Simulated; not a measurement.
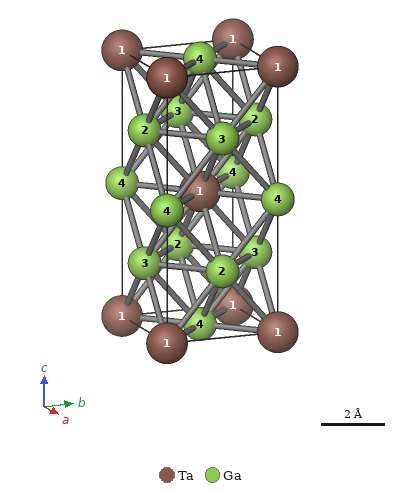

The structure as given in the input (ball-and-stick view of the cell 2 times as large as that of the calculation, set on its symmetry axes, seen slightly off an axis; atoms are numbered from 1 in the order of the input). An atom can appear more than once, as a periodic image.

# Single-point calculation, with input and output: TaGa₃

TaGa₃ (4 atoms in the cell), computed with DFT r2SCAN, scalar-relativistic, plane waves, PAW, no spin polarisation.

The structure derives from an entry of the Crystallography Open Database. It belongs to a series of runs on one base structure; here: the database's cell and atoms. Figures and captions count atoms from 1; the log counts them from 0 in places.

### What the program printed
```
Engine: dft, aarch64-unknown-linux-gnu
Pseudopotentials: kind: paw
Pseudopotential: Ta, paw, valence charge 13, recommended cutoff 500 eV (meta_gga), Ta.paw
Pseudopotential: Ga, paw, valence charge 13, recommended cutoff 500 eV (meta_gga), Ga.paw
Functional definition: r2SCAN
  parameter k0 = 0.174
  parameter k1 = 0.065
  parameter a1 = 4.9479
  exchange = r2scan_x(k0 = k0, k1 = k1, a1 = a1)
  correlation = r2scan_c
Crystal: 4 atoms, lattice volume = 62.711 Å³
Basis set: ecut = 500 eV, 1603 PW (Γ), exchange–correlation on 160×160×160 points (64 copies of the dense FFT grid, shifted against one another)
Bands: 32, of which v1, the nominal top of the filled ones, is band 26 counted from 1 (25 counted from 0)
Symmetry: 16 space group operations
Space group: I4/mmm (ITA 139), of the structure as read, at distance tolerance 4.0e-5 Å
k-points: 349 of 4096
Non-local potential: Ta, projectors of the file, l = 0: 3, l = 1: 2, l = 2: 2, l = 3: 1
Non-local potential: Ga, projectors of the file, l = 0: 2, l = 1: 2, l = 2: 3, l = 3: 1
PAW form: soft (Blöchl's): semilocal exchange-correlation on the pseudo side does not see the compensation charge
PAW frozen core: Ta, regenerated for the run's functional (the file was generated under x = pbe(κ = 0.804, μ = 0.2195149727645171), c = pbe(β = 0.06672455060314922))
PAW frozen core: Ga, regenerated for the run's functional (the file was generated under x = pbe(κ = 0.804, μ = 0.2195149727645171), c = pbe(β = 0.06672455060314922))
PAW one-centre angular grid: Ta, 590 points (default); XC on 160 Gauss nodes
PAW one-centre angular grid: Ga, 590 points (default); XC on 160 Gauss nodes
Initial density: superposition of atomic densities (neutral atoms: chi_scale 0, normalization atom), corrected by the library's trained network
Initial wavefunctions: pseudopotential atomic-orbital guess
Functional: x = r2scan, c = r2scan; τ floored in thin density (d = 2e-4 eV/Å³)
SCF iter   1: F=—  HF=-21315.887761 eV  |F-HF|=—  |Δ(HF+E_count)|=         —  Δρ=1.24e-2  dr2=3.88e-2  dr2_τ=2.15e-2  ethr=1.77e-3  ⟨swp⟩=5.2  Hψ=49208  notcnv=0
preconditioner: auto → Kerker (q_TF=auto, 2.644 Å⁻¹)  [metal: Δε(μ)=0.018 eV  Ē_g=15.403 eV  σ=0.100 eV  W_gap=0.10  n_scr=14 (ndim 8)  ℏωp=31.1 eV  f_vac=0.000  D(μ)=0.72/eV (n_scr^D=0)]
SCF iter   2: F=—  HF=-21315.934701 eV  |F-HF|=—  |Δ(HF+E_count)|=   4.69e-2  Δρ=4.79e-3  dr2=6.85e-3  dr2_τ=2.77e-4  ethr=7.46e-5  ⟨swp⟩=2.0  Hψ=23272  notcnv=0  defer=460
SCF iter   3: F=—  HF=-21315.935416 eV  |F-HF|=—  |Δ(HF+E_count)|=   7.15e-4  Δρ=3.03e-3  dr2=2.31e-3  dr2_τ=7.37e-5  ethr=1.32e-5  ⟨swp⟩=3.0  Hψ=18476  notcnv=0  defer=460
SCF iter   4: F=—  HF=-21315.935822 eV  |F-HF|=—  |Δ(HF+E_count)|=   4.05e-4  Δρ=4.22e-4  dr2=8.89e-5  dr2_τ=1.63e-5  ethr=4.45e-6  ⟨swp⟩=2.0  Hψ=13140  notcnv=0  defer=460
SCF iter   5: F=—  HF=-21315.935919 eV  |F-HF|=—  |Δ(HF+E_count)|=   9.73e-5  Δρ=1.72e-4  dr2=1.66e-5  dr2_τ=8.80e-7  ethr=1.71e-7  ⟨swp⟩=2.0  Hψ=18275  notcnv=0  defer=460
SCF iter   6: F=—  HF=-21315.935937 eV  |F-HF|=—  |Δ(HF+E_count)|=   1.78e-5  Δρ=7.36e-5  dr2=2.64e-6  dr2_τ=2.67e-8  ethr=3.19e-8  ⟨swp⟩=2.0  Hψ=18403  notcnv=0  defer=460
SCF iter   7: F=—  HF=-21315.935936 eV  |F-HF|=—  |Δ(HF+E_count)|=   1.29e-6  Δρ=2.97e-5  dr2=6.89e-7  dr2_τ=1.51e-8  ethr=5.07e-9  ⟨swp⟩=2.0  Hψ=18319  notcnv=0  defer=460
SCF iter   8: F=-21315.935937 eV  HF=-21315.935936 eV  |F-HF|=5.38e-8  |Δ(HF+E_count)|=   8.25e-7  Δρ=1.12e-5  dr2=6.80e-8  dr2_τ=3.17e-9  ethr=1.92e-10  ⟨swp⟩=7.3  Hψ=56592  notcnv=0
SCF 1 converged in 8 iterations: F = -21315.935937 eV  dr2 = 6.80e-8
  greatest PAW one-centre occupation: 0.998 electrons in one spin orbital (limit 2), on the Ta atom at site 0 (counted from 0), in its partial waves of l = 0
```

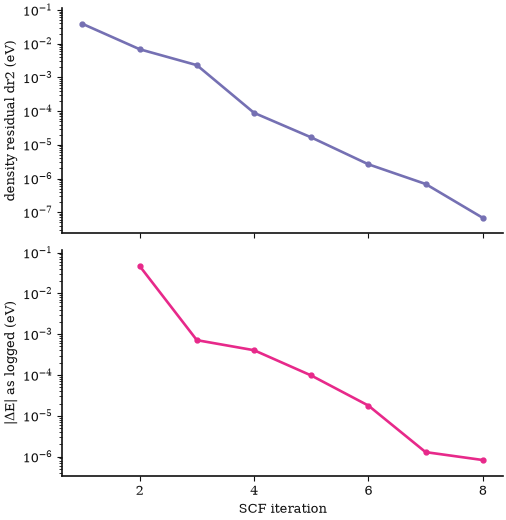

Convergence of the self-consistent field: density residual dr2 and size of the energy change against the SCF iteration. The residual falls at every step.

```
SCF converged after 8 iterations
Free energy (F): -21315.935937 eV
Harris-Foulkes:  -21315.935936 eV  (|F-HF|=5.38e-8)
Internal energy: -21315.932381 eV  (E = F + TS)
E sigma→0 (E₀):  -21315.934159 eV
Entropy (-TS):   -0.003556 eV (-0.889 meV/atom)
Fermi energy:    15.272820 eV
--- Per-component energies (eV) ---
  E_band       = -111.216268
  E_kinetic    = 716.715058
  E_local      = -5420.089794  (includes V_loc(G=0)·N_el)
  E_nonlocal   = 1292.648834
  E_hartree    = 2536.545423
  E_xc         = -394.274292
  E_vxc        = -405.246089  (∫ρ·V_xc dr)
  E_paw        = -14431.254028  (= ΣΔE_a)
  E_vpaw       = -1389.507073  (= ΣTr[D̂ρ^β])
  E_aug_tail   = -0.000036  (compensation charges beyond the density's cutoff)
  E_vtau       = 21.172169  (kinetic-family band-sum trace: ∫τ·v_τ [+ j·A + Jᵃ·Aᵃ] dr)
  E_ewald      = -5613.508056
  E_core_change = -2.715490  (= ΣΔE_core)
  E_smearing   = -0.003556  (= −TS)
  E_closure    = 0.000000  (closes the sum)
  Σ components = -21315.935937   (vs F -21315.935937, Δ=0.00e0)
--- Forces (eV/Å), atoms counted from 1 ---
  atom   1  Ta    -0.00000000     0.00000000     0.00000000
  atom   2  Ga     0.00000000    -0.00000000     0.00000000
  atom   3  Ga     0.00000000    -0.00000000     0.00000000
  atom   4  Ga    -0.00000000    -0.00000000     0.00000000
  max |Σ_I F_I| component: 4.16e-17 eV/Å
--- Stress (GPa, compression-positive) ---
       -0.951516       0.000000       0.000000
        0.000000      -0.951516      -0.000000
        0.000000      -0.000000      -1.363499
  P = ⅓ Tr σ = -1.0888 GPa (-10.888 kbar)
--- Band table (eV; the first three rows and the last of 349) ---
  k-point 0: bands = ["-54.9367", "-20.8992", "-20.8992", "-20.7243", "-1.0107", "-0.9128", "-0.8646", "-0.7858", "-0.7858", "-0.7485", "-0.7428", "-0.6985", "-0.6985", "-0.6799", "-0.4591", "-0.4560", "-0.4560", "-0.4039", "-0.2439", "2.2127", "9.7646", "11.1513", "12.3238", "12.5327", "12.5327", "14.9824", "15.7348", "16.5251", "16.5251", "18.6934", "19.3546", "19.7589"]
  k-point 1: bands = ["-54.9367", "-20.9018", "-20.9011", "-20.7240", "-0.9992", "-0.9052", "-0.8561", "-0.7877", "-0.7835", "-0.7472", "-0.7412", "-0.7047", "-0.6865", "-0.6705", "-0.4681", "-0.4658", "-0.4510", "-0.4102", "-0.2597", "2.3100", "9.8427", "11.0382", "12.0538", "12.2338", "12.6527", "14.8502", "15.5828", "16.6795", "17.0026", "18.2122", "19.2622", "19.8122"]
  k-point 2: bands = ["-54.9364", "-20.9088", "-20.9066", "-20.7230", "-0.9714", "-0.8819", "-0.8350", "-0.7936", "-0.7741", "-0.7460", "-0.7411", "-0.7019", "-0.6557", "-0.6551", "-0.4936", "-0.4822", "-0.4532", "-0.4282", "-0.2996", "2.6006", "10.0604", "10.8059", "11.2105", "12.0167", "12.8753", "13.5814", "16.7298", "17.0512", "17.3808", "17.6697", "18.9453", "20.0305"]
  k-point 348: bands = ["-54.9367", "-20.8993", "-20.8993", "-20.7299", "-0.9813", "-0.9771", "-0.9426", "-0.9426", "-0.8391", "-0.7706", "-0.7659", "-0.7105", "-0.5055", "-0.5055", "-0.4896", "-0.4896", "-0.4055", "-0.3897", "-0.2440", "4.2882", "4.7869", "11.5333", "13.1196", "13.1196", "13.8406", "15.3874", "15.3874", "15.7794", "18.8508", "19.4561", "19.9353", "20.2240"]
--- Löwdin populations: 4 sites ---
  site symbol       q [e]
     0     Ta     12.6225
     1     Ga     13.0968
     2     Ga     13.0968
     3     Ga     13.0905
  spilling = 0.001795 (of n_electrons = 52.000000)
```

### File populations.tsv
```
# site	symbol	l	j	q
# orbitals = lowdin
# n_electrons = 52.000000
# spilling = 0.001795
0	Ta	0_5S	-	1.910482
0	Ta	0_6S	-	0.402485
0	Ta	1_5P	-	5.972729
0	Ta	2_5D	-	4.336818
1	Ga	0_4S	-	0.971028
1	Ga	1_4P	-	2.144607
1	Ga	2_3D	-	9.981178
2	Ga	0_4S	-	0.971028
2	Ga	1_4P	-	2.144607
2	Ga	2_3D	-	9.981178
3	Ga	0_4S	-	1.117113
3	Ga	1_4P	-	1.993311
3	Ga	2_3D	-	9.980094
```

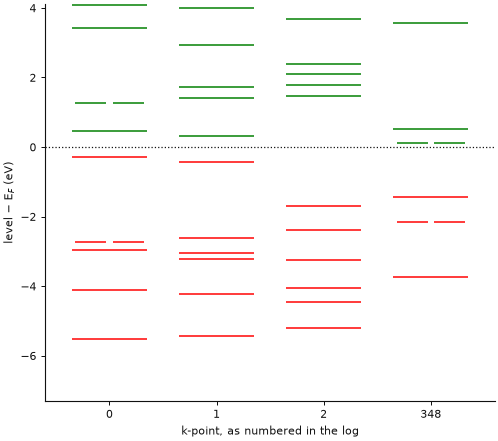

Kohn–Sham levels near the Fermi level (dotted) at the few k-points that the log prints; levels within 0.02 eV of each other stand side by side. The system is metallic on the full mesh.

This output came from the following input.

### The input
```yaml
crystal:
  lattice:
    - [-1.898, 1.898, 4.352]
    - [1.898, -1.898, 4.352]
    - [1.898, 1.898, -4.352]
  atoms:
    - { symbol: Ta, position: [0.0, 0.0, 0.0] }
    - { symbol: Ga, position: [0.75, 0.25, 0.5] }
    - { symbol: Ga, position: [0.25, 0.75, 0.5] }
    - { symbol: Ga, position: [0.5, 0.5, 0.0] }
basis:
  ecutwfc: 500
kpoints:
  mp_grid: { grid: [16, 16, 16] }
hamiltonian:
  xc: r2scan
scf:
  occupations: { method: gaussian, width: 0.1 }
output:
  forces: true
  stress: true
  eigenvalues: true
  populations: true
```

Run as:
```bash
dft run input.yaml --threads 1 --pin off --max-ram 2560MiB --backend cpu --events-out ev --progress --plain --runs-dir out
```

### Summary

- outcome: converged
- space group (tolerance 0.01 Å): I4/mmm (139)
- electrons treated: 52
- free energy: −21315.9359 eV
- Fermi energy: 15.273 eV
- gap on the k-point mesh: none (metallic)
- pressure: −1.09 GPa
- largest force (length of the vector): under 0.001 eV/Å
- hardware: 1 thread of Arm Neoverse V1, 24 GiB of memory available, shared host
- wall time: 2.4 min
- peak memory: 1.1 GiB

### Notes

Spin–orbit coupling is left out, which matters for Ta.
